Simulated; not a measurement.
# Nb2O5: a trial structure relaxed, part 2 of 3

Aim: relax Nb2O5 from this start, structure listed in a database for this formula (P2_1/m, No. 11), and see where it ends.

DFT PBE, scalar-relativistic, plane waves, PAW. The steps go on from the part before.

**3. Rough relaxation on the coarse mesh**

input.yaml

```yaml
crystal:
  lattice:
    - [6.8029065949, 0.0, 0.0]
    - [0.0, 3.857101, 0.0]
    - [-0.0164030145, 0.0, 7.8263628246]
  atoms:
    - { symbol: Nb, position: [0.194843, 0.25, 0.093911] }
    - { symbol: Nb, position: [0.731909, 0.25, 0.276709] }
    - { symbol: Nb, position: [0.268091, 0.75, 0.723291] }
    - { symbol: Nb, position: [0.805157, 0.75, 0.906089] }
    - { symbol: O, position: [0.144038, 0.75, 0.031155] }
    - { symbol: O, position: [0.446247, 0.25, 0.174358] }
    - { symbol: O, position: [0.74442, 0.75, 0.187187] }
    - { symbol: O, position: [0.030542, 0.25, 0.284496] }
    - { symbol: O, position: [0.682035, 0.25, 0.493559] }
    - { symbol: O, position: [0.317965, 0.75, 0.506441] }
    - { symbol: O, position: [0.969458, 0.75, 0.715504] }
    - { symbol: O, position: [0.25558, 0.25, 0.812813] }
    - { symbol: O, position: [0.553753, 0.75, 0.825642] }
    - { symbol: O, position: [0.855962, 0.25, 0.968845] }
basis:
  ecutwfc: 420
kpoints:
  mp_grid: { grid: [4, 4, 2] }
hamiltonian:
  xc: pbe
scf:
  occupations: { method: gaussian, width: 0.1 }
  lower_state_search: "off"
output:
  forces: true
  stress: true
  eigenvalues: true
relax:
  adjacent_minimum: "off"
  f_tol: 0.04
  max_steps: 70
  cell: { stress_tol: 0.4 }
```

Run with:

```console
dft run input.yaml --threads 1 --pin off --max-ram 2560MiB --backend cpu --events-out ev --progress --plain --runs-dir out
```

The log of the run:

```text
Warning: RAYON_NUM_THREADS=1 ignored (pool sized by the plan → 1); use --threads N
Engine: dft, x86_64-unknown-linux-gnu
Pseudopotentials: kind: paw
Pseudopotential: Nb, paw, valence charge 13, recommended cutoff 420 eV (normal), Nb.paw
Pseudopotential: O, paw, valence charge 6, recommended cutoff 420 eV (normal), O.paw
Functional definition: PBE
  parameter kappa = 0.804
  parameter beta = 0.06672455060314922
  exchange = pbe_x(kappa = kappa, mu = beta*pi^2/3)
  correlation = pbe_c(beta = beta)
Crystal: 14 atoms, lattice volume = 205.360 Å³
Basis set: ecut = 420 eV, 4043 PW (Γ), exchange–correlation on 96×54×108 points (8 copies of the dense FFT grid, shifted against one another)
Bands: 70, of which v1, the nominal top of the filled ones, is band 56 counted from 1 (55 counted from 0)
Symmetry: 4 space group operations
Space group: P21/m (ITA 11), of the structure as read, at distance tolerance 5.9e-5 Å
k-points: 18 of 32
Non-local potential: Nb, projectors of the file, l = 0: 3, l = 1: 2, l = 2: 2, l = 3: 1
Non-local potential: O, projectors of the file, l = 0: 2, l = 1: 2, l = 2: 1
PAW form: soft (Blöchl's): semilocal exchange-correlation on the pseudo side does not see the compensation charge
PAW one-centre angular grid: Nb, 590 points (default); XC on 64 Gauss nodes
PAW one-centre angular grid: O, 110 points (default); XC on 64 Gauss nodes
Initial density: superposition of atomic densities (neutral atoms: chi_scale 0, normalization atom), corrected by the library's trained network
Initial wavefunctions: pseudopotential atomic-orbital guess
Functional: x = pbe(κ = 0.804, μ = 0.2195149727645171), c = pbe(β = 0.06672455060314922)
SCF iter   1: F=—  HF=-23895.220155 eV  |F-HF|=—  |Δ(HF+E_count)|=         —  Δρ=5.78e-3  dr2=5.92e-2  ethr=1.77e-3  ⟨swp⟩=6.1  Hψ=4695  notcnv=0
preconditioner: auto → Resta (q_TF=auto, 2.466 Å⁻¹)  ε∞=5.9  [insulator: Δε(μ)=2.652 eV  Ē_g=10.444 eV  σ=0.100 eV  W_gap=1.00  n_scr=56 (ndim 8)  ℏωp=23.2 eV  f_vac=0.159  D(μ)=0.00/eV (n_scr^D=0)  ε∞_Penn≈5.9]
SCF iter   2: F=—  HF=-23895.216735 eV  |F-HF|=—  |Δ(HF+E_count)|=   3.42e-3  Δρ=3.22e-3  dr2=1.61e-2  ethr=5.28e-5  ⟨swp⟩=2.0  Hψ=2038  notcnv=0
SCF iter   3: F=—  HF=-23895.215679 eV  |F-HF|=—  |Δ(HF+E_count)|=   1.06e-3  Δρ=1.55e-3  dr2=3.26e-3  ethr=1.44e-5  ⟨swp⟩=2.0  Hψ=1692  notcnv=0
SCF iter   4: F=—  HF=-23895.216311 eV  |F-HF|=—  |Δ(HF+E_count)|=   6.32e-4  Δρ=8.26e-4  dr2=1.82e-3  ethr=2.91e-6  ⟨swp⟩=2.0  Hψ=1756  notcnv=0
SCF iter   5: F=—  HF=-23895.216207 eV  |F-HF|=—  |Δ(HF+E_count)|=   1.03e-4  Δρ=1.90e-4  dr2=1.04e-4  ethr=1.62e-6  ⟨swp⟩=2.0  Hψ=1656  notcnv=0
SCF iter   6: F=—  HF=-23895.216265 eV  |F-HF|=—  |Δ(HF+E_count)|=   5.74e-5  Δρ=1.23e-4  dr2=4.55e-5  ethr=9.29e-8  ⟨swp⟩=2.0  Hψ=1709  notcnv=0
SCF iter   7: F=—  HF=-23895.216588 eV  |F-HF|=—  |Δ(HF+E_count)|=   3.23e-4  Δρ=4.35e-5  dr2=4.82e-6  ethr=4.07e-8  ⟨swp⟩=2.0  Hψ=1722  notcnv=0
SCF iter   8: F=—  HF=-23895.216590 eV  |F-HF|=—  |Δ(HF+E_count)|=   1.77e-6  Δρ=1.56e-5  dr2=6.43e-7  ethr=4.31e-9  ⟨swp⟩=2.0  Hψ=1728  notcnv=0
SCF iter   9: F=—  HF=-23895.216590 eV  |F-HF|=—  |Δ(HF+E_count)|=   5.69e-7  Δρ=1.25e-5  dr2=2.93e-7  ethr=5.74e-10  ⟨swp⟩=2.0  Hψ=1798  notcnv=0
SCF iter  10: F=-23895.216590 eV  HF=-23895.216590 eV  |F-HF|=1.14e-8  |Δ(HF+E_count)|=   1.28e-8  Δρ=3.43e-6  dr2=2.53e-8  ethr=8.93e-11  ⟨swp⟩=7.4  Hψ=5120  notcnv=0
SCF 1 converged in 10 iterations: F = -23895.216590 eV  dr2 = 2.53e-8
relax step   1: F+E_penalty+E_count = -23895.21659011 eV  Δ(F+E_penalty+E_count) = +0.000e0 eV  max|allowed force component| = 1.238e0 eV/Å  Δτ_max = 0.0000 Å  P = -5.034 GPa  Ω = 205.360 Å³  (10 SCF iters, dr2 threshold 1.00e-7 eV, accepted)
Crystal: 14 atoms, lattice volume = 200.084 Å³
Basis set: ecut = 420 eV, 3895 PW (Γ), exchange–correlation on 96×54×108 points (8 copies of the dense FFT grid, shifted against one another)
Initial density: handed on by an earlier stage of this run
Initial wavefunctions: those handed on with the density
iter 1 solved again at ethr=3.55e-5 eV; its pass at ethr=3.10e-3 eV (dr2=3.97e-2 eV) is discarded
SCF iter   1: F=—  HF=-23895.342988 eV  |F-HF|=—  |Δ(HF+E_count)|=         —  Δρ=4.94e-3  dr2=4.18e-2  ethr=3.55e-5  ⟨swp⟩=1.0  Hψ=5780  notcnv=0
preconditioner: auto → Resta (q_TF=auto, 2.477 Å⁻¹)  ε∞=5.8  [insulator: Δε(μ)=2.811 eV  Ē_g=10.729 eV  σ=0.100 eV  W_gap=1.00  n_scr=48 (ndim 8)  ℏωp=23.5 eV  f_vac=0.151  D(μ)=0.00/eV (n_scr^D=0)  ε∞_Penn≈5.8]
SCF iter   2: F=—  HF=-23895.333218 eV  |F-HF|=—  |Δ(HF+E_count)|=   9.77e-3  Δρ=1.90e-3  dr2=1.03e-2  ethr=3.55e-5  ⟨swp⟩=2.0  Hψ=1975  notcnv=0
SCF iter   3: F=—  HF=-23895.331602 eV  |F-HF|=—  |Δ(HF+E_count)|=   1.62e-3  Δρ=1.03e-3  dr2=2.38e-3  ethr=9.16e-6  ⟨swp⟩=2.1  Hψ=1500  notcnv=0
SCF iter   4: F=—  HF=-23895.331199 eV  |F-HF|=—  |Δ(HF+E_count)|=   4.03e-4  Δρ=4.41e-4  dr2=4.89e-4  ethr=2.12e-6  ⟨swp⟩=2.0  Hψ=1868  notcnv=0
SCF iter   5: F=—  HF=-23895.331509 eV  |F-HF|=—  |Δ(HF+E_count)|=   3.11e-4  Δρ=2.27e-4  dr2=1.16e-4  ethr=4.37e-7  ⟨swp⟩=2.0  Hψ=1829  notcnv=0
SCF iter   6: F=—  HF=-23895.331547 eV  |F-HF|=—  |Δ(HF+E_count)|=   3.81e-5  Δρ=1.17e-4  dr2=2.80e-5  ethr=1.04e-7  ⟨swp⟩=2.0  Hψ=1834  notcnv=0
SCF iter   7: F=—  HF=-23895.331553 eV  |F-HF|=—  |Δ(HF+E_count)|=   5.65e-6  Δρ=4.10e-5  dr2=3.52e-6  ethr=2.50e-8  ⟨swp⟩=2.0  Hψ=1796  notcnv=0
SCF iter   8: F=-23895.331558 eV  HF=-23895.331557 eV  |F-HF|=5.92e-7  |Δ(HF+E_count)|=   4.07e-6  Δρ=1.38e-5  dr2=4.39e-7  ethr=1.25e-9  ⟨swp⟩=7.7  Hψ=4914  notcnv=0
SCF 2 converged in 8 iterations: F = -23895.331558 eV  dr2 = 4.39e-7
relax step   2: F+E_penalty+E_count = -23895.33155775 eV  Δ(F+E_penalty+E_count) = -1.150e-1 eV  max|allowed force component| = 2.317e-1 eV/Å  Δτ_max = 0.0168 Å  P = +0.414 GPa  Ω = 200.084 Å³  energy of the carried Pulay correction = +1.922e-2 eV  (8 SCF iters, dr2 threshold 1.40e-6 eV, accepted)
Crystal: 14 atoms, lattice volume = 200.858 Å³
Basis set: ecut = 420 eV, 3913 PW (Γ), exchange–correlation on 96×54×108 points (8 copies of the dense FFT grid, shifted against one another)
iter 1 solved again at ethr=1.34e-6 eV; its pass at ethr=3.10e-3 eV (dr2=1.50e-3 eV) is discarded
SCF iter   1: F=—  HF=-23895.332504 eV  |F-HF|=—  |Δ(HF+E_count)|=         —  Δρ=1.03e-3  dr2=1.40e-3  ethr=1.34e-6  ⟨swp⟩=2.0  Hψ=5683  notcnv=0
preconditioner: auto → Resta (q_TF=auto, 2.475 Å⁻¹)  ε∞=5.8  [insulator: Δε(μ)=2.819 eV  Ē_g=10.704 eV  σ=0.100 eV  W_gap=1.00  n_scr=48 (ndim 8)  ℏωp=23.4 eV  f_vac=0.156  D(μ)=0.00/eV (n_scr^D=0)  ε∞_Penn≈5.8]
SCF iter   2: F=—  HF=-23895.332588 eV  |F-HF|=—  |Δ(HF+E_count)|=   8.48e-5  Δρ=4.92e-4  dr2=3.19e-4  ethr=1.25e-6  ⟨swp⟩=2.0  Hψ=1909  notcnv=0
SCF iter   3: F=—  HF=-23895.332554 eV  |F-HF|=—  |Δ(HF+E_count)|=   3.48e-5  Δρ=2.56e-4  dr2=1.08e-4  ethr=2.85e-7  ⟨swp⟩=2.3  Hψ=1697  notcnv=0
SCF iter   4: F=—  HF=-23895.332542 eV  |F-HF|=—  |Δ(HF+E_count)|=   1.17e-5  Δρ=9.24e-5  dr2=1.67e-5  ethr=9.68e-8  ⟨swp⟩=2.0  Hψ=1786  notcnv=0
SCF iter   5: F=—  HF=-23895.332541 eV  |F-HF|=—  |Δ(HF+E_count)|=   1.09e-6  Δρ=4.59e-5  dr2=6.16e-6  ethr=1.49e-8  ⟨swp⟩=2.0  Hψ=1836  notcnv=0
SCF iter   6: F=-23895.332540 eV  HF=-23895.332541 eV  |F-HF|=4.73e-7  |Δ(HF+E_count)|=   3.03e-8  Δρ=2.05e-5  dr2=1.12e-6  ethr=1.25e-9  ⟨swp⟩=4.2  Hψ=4434  notcnv=0
SCF 3 converged in 6 iterations: F = -23895.332540 eV  dr2 = 1.12e-6
relax step   3: F+E_penalty+E_count = -23895.33254038 eV  Δ(F+E_penalty+E_count) = -9.826e-4 eV  max|allowed force component| = 3.872e-2 eV/Å  Δτ_max = 0.0101 Å  P = +0.006 GPa  Ω = 200.858 Å³  energy of the carried Pulay correction = +1.637e-2 eV  (6 SCF iters, dr2 threshold 1.40e-6 eV, accepted)
Initial wavefunctions: pseudopotential atomic-orbital guess (no wavefunctions were taken with the density)
iter 1 solved again at ethr=1.17e-7 eV; its pass at ethr=3.10e-3 eV (dr2=1.31e-4 eV) is discarded
SCF iter   1: F=—  HF=-23895.316773 eV  |F-HF|=—  |Δ(HF+E_count)|=         —  Δρ=1.86e-4  dr2=1.21e-5  ethr=1.17e-7  ⟨swp⟩=4.1  Hψ=8638  notcnv=0
preconditioner: auto → Resta (q_TF=auto, 2.475 Å⁻¹)  ε∞=5.8  [insulator: Δε(μ)=2.824 eV  Ē_g=10.706 eV  σ=0.100 eV  W_gap=1.00  n_scr=48 (ndim 8)  ℏωp=23.4 eV  f_vac=0.156  D(μ)=0.00/eV (n_scr^D=0)  ε∞_Penn≈5.8]
SCF iter   2: F=—  HF=-23895.317075 eV  |F-HF|=—  |Δ(HF+E_count)|=   3.02e-4  Δρ=9.33e-5  dr2=5.51e-6  ethr=1.08e-8  ⟨swp⟩=2.0  Hψ=2024  notcnv=0
SCF iter   3: F=—  HF=-23895.317080 eV  |F-HF|=—  |Δ(HF+E_count)|=   4.75e-6  Δρ=4.77e-5  dr2=1.27e-6  ethr=4.92e-9  ⟨swp⟩=2.0  Hψ=1731  notcnv=0
SCF iter   4: F=—  HF=-23895.317081 eV  |F-HF|=—  |Δ(HF+E_count)|=   1.16e-6  Δρ=9.66e-6  dr2=1.61e-7  ethr=1.13e-9  ⟨swp⟩=2.0  Hψ=1836  notcnv=0
SCF iter   5: F=—  HF=-23895.317081 eV  |F-HF|=—  |Δ(HF+E_count)|=   2.63e-9  Δρ=3.36e-6  dr2=4.52e-8  ethr=1.44e-10  ⟨swp⟩=2.0  Hψ=1836  notcnv=0
SCF iter   6: F=—  HF=-23895.317081 eV  |F-HF|=—  |Δ(HF+E_count)|=   8.60e-9  Δρ=1.87e-6  dr2=1.39e-8  ethr=4.04e-11  ⟨swp⟩=2.2  Hψ=1549  notcnv=0
SCF iter   7: F=-23895.317081 eV  HF=-23895.317081 eV  |F-HF|=1.15e-9  |Δ(HF+E_count)|=   3.57e-9  Δρ=1.23e-6  dr2=3.82e-9  ethr=8.00e-12  ⟨swp⟩=4.2  Hψ=3861  notcnv=0
SCF 4 converged in 7 iterations: F = -23895.317081 eV  dr2 = 3.82e-9
relax step   4: F+E_penalty+E_count = -23895.31708096 eV  Δ(F+E_penalty+E_count) = +1.546e-2 eV  max|allowed force component| = 3.949e-2 eV/Å  Δτ_max = 0.0000 Å  P = -0.130 GPa  Ω = 200.858 Å³  stress off target by 2.28e-1 GPa  SCF on the basis re-selected at this cell (its energy is not comparable with the rows above)  (7 SCF iters)
basis re-selected at this cell: Δ(F+E_penalty+E_count) = +1.546e-2 eV, ΔP = -0.136 GPa vs the last step (what re-selecting the basis moved, of the pressure what is left beyond the Pulay correction that the steps carried, after the strain that the cell walked since its last selection, with what the two solves' SCF thresholds leave and, on support functions, any second-order correction that the steps lacked; it is no measure of the basis error at this ecutwfc). This SCF's stress stands 2.28e-1 GPa from its target on what of the cell is left free (relax.cell.stress_tol is 4.00e-1 GPa) and its largest allowed force component is 3.95e-2 eV/Å (relax.f_tol is 4.00e-2 eV/Å): within both
SCF converged after 7 iterations
Free energy (F): -23895.317081 eV
Harris-Foulkes:  -23895.317081 eV  (|F-HF|=1.15e-9)
Internal energy: -23895.317081 eV  (E = F + TS)
E sigma→0 (E₀):  -23895.317081 eV
Fermi energy:    6.829319 eV
--- Per-component energies (eV) ---
  E_band       = -998.328519
  E_kinetic    = 3317.706343
  E_local      = -9844.648207  (includes V_loc(G=0)·N_el)
  E_nonlocal   = 942.088569
  E_hartree    = 3576.398149
  E_xc         = -1436.042780
  E_vxc        = -1786.954455  (∫ρ·V_xc dr)
  E_paw        = -13867.722094  (= ΣΔE_a)
  E_vpaw       = -779.341408  (= ΣTr[D̂ρ^β])
  E_aug_tail   = 0.024387  (compensation charges beyond the density's cutoff)
  E_ewald      = -6583.121447
  E_smearing   = -0.000000  (= −TS)
  E_closure    = 0.000000  (closes the sum)
  Σ components = -23895.317081   (vs F -23895.317081, Δ=0.00e0)
--- Forces (eV/Å), atoms counted from 1 ---
  atom   1  Nb     0.00244786     0.00000000    -0.00527573
  atom   2  Nb     0.00405947    -0.00000000     0.03948512
  atom   3  Nb    -0.00405947     0.00000000    -0.03948512
  atom   4  Nb    -0.00244786    -0.00000000     0.00527573
  atom   5  O      0.03060076    -0.00000000     0.01829297
  atom   6  O     -0.01286176    -0.00000000    -0.00029609
  atom   7  O     -0.00642329     0.00000000     0.00828525
  atom   8  O      0.00004924     0.00000000    -0.01209998
  atom   9  O      0.00819075     0.00000000    -0.03178476
  atom  10  O     -0.00819075    -0.00000000     0.03178476
  atom  11  O     -0.00004924    -0.00000000     0.01209998
  atom  12  O      0.00642329     0.00000000    -0.00828525
  atom  13  O      0.01286176     0.00000000     0.00029609
  atom  14  O     -0.03060076     0.00000000    -0.01829297
  max |Σ_I F_I| component: 1.04e-17 eV/Å
--- Stress (GPa, compression-positive) ---
        0.003402       0.000000       0.026157
        0.000000      -0.228493       0.000000
        0.026157       0.000000      -0.163546
  P = ⅓ Tr σ = -0.1295 GPa (-1.295 kbar)
--- Band table (eV; the first three rows and the last of 18) ---
  k-point 0: bands = ["-48.9371", "-48.9293", "-48.3808", "-48.3806", "-25.3590", "-25.2823", "-25.1497", "-25.1405", "-25.0390", "-25.0088", "-24.8934", "-24.8677", "-24.5196", "-24.5165", "-24.4521", "-24.4514", "-11.9441", "-11.4966", "-11.1070", "-11.0876", "-10.7351", "-10.6300", "-10.1741", "-10.1580", "-9.2435", "-9.0993", "0.6386", "1.1035", "1.2144", "1.2410", "1.5858", "1.6493", "2.3243", "2.3904", "2.6184", "2.7905", "2.8872", "3.1279", "3.1395", "3.3565", "3.4892", "3.5618", "3.6034", "3.8962", "3.9579", "4.1741", "4.2531", "4.4475", "4.5349", "4.7022", "4.8619", "4.8667", "5.2123", "5.2963", "5.3125", "5.3201", "8.2405", "8.2547", "10.0621", "10.0762", "10.1122", "10.5478", "10.9256", "10.9982", "11.0235", "11.1635", "11.8066", "11.9810", "12.1601", "12.3737"]
  k-point 1: bands = ["-48.9371", "-48.9293", "-48.3808", "-48.3806", "-25.3589", "-25.2824", "-25.1491", "-25.1400", "-25.0390", "-25.0088", "-24.8919", "-24.8703", "-24.5202", "-24.5160", "-24.4523", "-24.4512", "-11.9345", "-11.4974", "-11.0977", "-11.0886", "-10.7506", "-10.6333", "-10.1691", "-10.1659", "-9.2389", "-9.1030", "0.6583", "1.0176", "1.2252", "1.3443", "1.5651", "1.6615", "2.3437", "2.3838", "2.5604", "2.7044", "2.7673", "3.0971", "3.4823", "3.5368", "3.5668", "3.6245", "3.6563", "3.7171", "3.9061", "4.0924", "4.3660", "4.4314", "4.5751", "4.5790", "4.7235", "4.7560", "5.1774", "5.2711", "5.3257", "5.3433", "8.2574", "8.2594", "10.0354", "10.0442", "10.1160", "10.5473", "10.9411", "11.0317", "11.0717", "11.1079", "11.8581", "12.1051", "12.3527", "12.3856"]
  k-point 2: bands = ["-48.9338", "-48.9283", "-48.3788", "-48.3787", "-25.3487", "-25.2898", "-25.1473", "-25.1427", "-25.1243", "-25.0868", "-24.8868", "-24.8680", "-24.5295", "-24.5280", "-24.5131", "-24.5128", "-11.5506", "-11.1385", "-10.8567", "-10.8466", "-10.6851", "-10.5653", "-10.1444", "-10.1382", "-9.2185", "-9.1144", "0.6423", "0.7764", "1.0728", "1.3166", "1.4491", "1.4537", "1.7158", "2.2661", "2.5442", "2.6870", "2.8036", "2.9761", "3.0643", "3.1325", "3.2281", "3.4201", "3.5750", "3.8582", "4.1067", "4.3696", "4.3842", "4.4699", "4.5420", "4.6012", "4.7674", "4.8227", "4.9672", "5.0191", "5.3250", "5.4158", "8.9508", "8.9992", "9.3724", "9.6272", "10.1924", "10.3322", "10.5966", "10.6880", "11.0301", "11.0488", "11.1411", "11.1717", "12.3118", "12.3361"]
  k-point 17: bands = ["-48.9290", "-48.9290", "-48.3768", "-48.3768", "-25.3171", "-25.3171", "-25.1901", "-25.1901", "-25.1328", "-25.1328", "-24.8736", "-24.8736", "-24.6011", "-24.6011", "-24.5212", "-24.5212", "-10.8864", "-10.8864", "-10.6571", "-10.6571", "-10.5086", "-10.5086", "-10.1908", "-10.1908", "-9.1630", "-9.1630", "0.8281", "0.8281", "1.1506", "1.1506", "1.2848", "1.2848", "1.9038", "1.9038", "2.1885", "2.1885", "2.6018", "2.6018", "2.7240", "2.7240", "3.3120", "3.3120", "3.7588", "3.7588", "4.0510", "4.0510", "4.3439", "4.3439", "4.6307", "4.6307", "4.6760", "4.6760", "4.8824", "4.8824", "5.3914", "5.3914", "9.1655", "9.1655", "9.7374", "9.7374", "10.4130", "10.4130", "10.5020", "10.5020", "10.7121", "10.7121", "11.2239", "11.2239", "11.9637", "11.9637"]
--- Relaxed structure (3 steps of the walk, 3 accepted, 1 SCFs on fresh bases) ---
  F+E_penalty+E_count = -23895.31708096 eV   max|allowed force component| = 3.949e-2 eV/Å   (the final SCF, on the basis selected at the relaxed cell)
  cell:  # Å, volume = 200.8577 Å³
    - [6.74755826327077, -1.0708705497064442e-18, 0.009645544417239962]
    - [-6.071604556851912e-19, 3.8266405139101183, 5.972072004603508e-18]
    - [-0.005172901507760249, 1.212038823572982e-17, 7.7789988068287315]
  atoms:
    - { symbol: Nb, position: [0.19574091137829147, 0.25000000000000006, 0.0938537983205453] }
    - { symbol: Nb, position: [0.7315623641533744, 0.25000000000000006, 0.2767655691004231] }
    - { symbol: Nb, position: [0.2684376358466257, 0.7500000000000001, 0.723234430899577] }
    - { symbol: Nb, position: [0.8042590886217086, 0.7500000000000001, 0.9061462016794547] }
    - { symbol: O, position: [0.14474342308239319, 0.7500000000000001, 0.031231743356412916] }
    - { symbol: O, position: [0.44649409376880195, 0.25000000000000006, 0.17381999616796953] }
    - { symbol: O, position: [0.7428493765918873, 0.7500000000000001, 0.18606898112719347] }
    - { symbol: O, position: [0.030230219350504378, 0.25000000000000006, 0.28276428197628106] }
    - { symbol: O, position: [0.6824037761660298, 0.25000000000000006, 0.491975563033676] }
    - { symbol: O, position: [0.3175962238339704, 0.7500000000000001, 0.5080244369663243] }
    - { symbol: O, position: [0.9697697806494957, 0.7500000000000001, 0.7172357180237192] }
    - { symbol: O, position: [0.2571506234081127, 0.25000000000000006, 0.8139310188728066] }
    - { symbol: O, position: [0.5535059062311983, 0.7500000000000001, 0.8261800038320306] }
    - { symbol: O, position: [0.8552565769176069, 0.25000000000000006, 0.9687682566435872] }
```

Run time: 63 s. Hardware: 1 thread of Intel Xeon Platinum 8375C at 2.90GHz (Ice Lake), shared host; peak memory 0.59 GiB.

Step by step:

| step | E - E(step 1) (eV/cell) | largest force component (eV/Å) | pressure (GPa) | volume (Å³) |
| --- | --- | --- | --- | --- |
| 1 | 0.0000 | 1.2375 | -5.03 | 205.36 |
| 2 | -0.1150 | 0.2317 | 0.41 | 200.08 |
| 3 | -0.1159 | 0.0387 | 0.01 | 200.86 |
| 4 | -0.1005 | 0.0395 | -0.13 | 200.86 |

Step 1 is the start. Step 4 repeats the geometry before it on a plane-wave basis chosen anew for that cell, so its energy need not be comparable with the rows above.

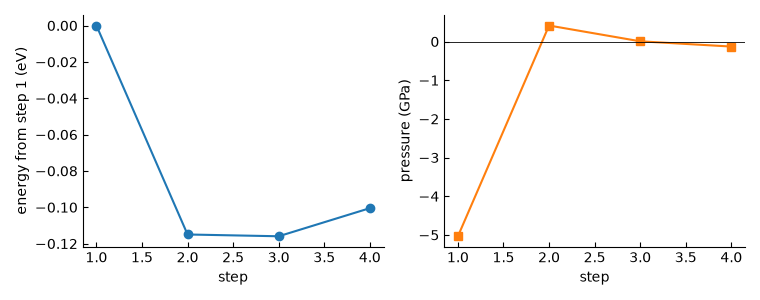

Energy and pressure along the relaxation.

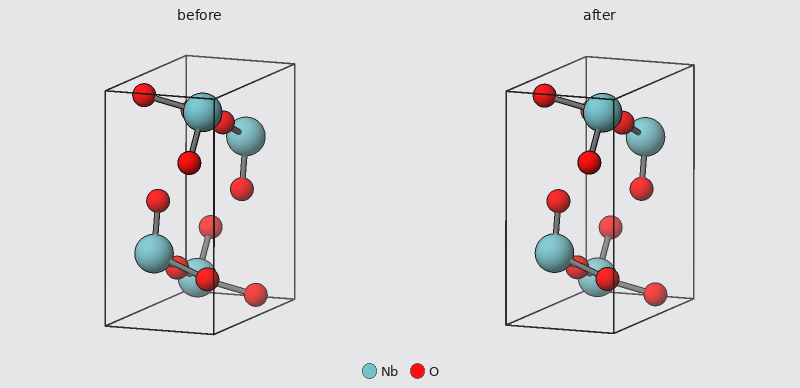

The structure before (left) and after (right) the relaxation, drawn at the same scale. The change is too small to see at this scale.

|  | before | after | change |
| --- | --- | --- | --- |
| a (Å) | 6.803 | 6.748 | -0.8 % |
| b (Å) | 3.857 | 3.827 | -0.8 % |
| c (Å) | 7.826 | 7.779 | -0.6 % |
| β (°) | 90.12 | 89.96 | -0.2 % |
| volume (Å³/atom) | 14.67 | 14.35 | -2.2 % |
| shortest distance (Å) | 1.731 | 1.706 | -1.4 % |
| space group (0.01 Å) | P2_1/m | P2_1/m | same |

Forces and stress were held to the start's 4 operations: a distortion of lower symmetry was not tested.

[end of part 2 of 3]
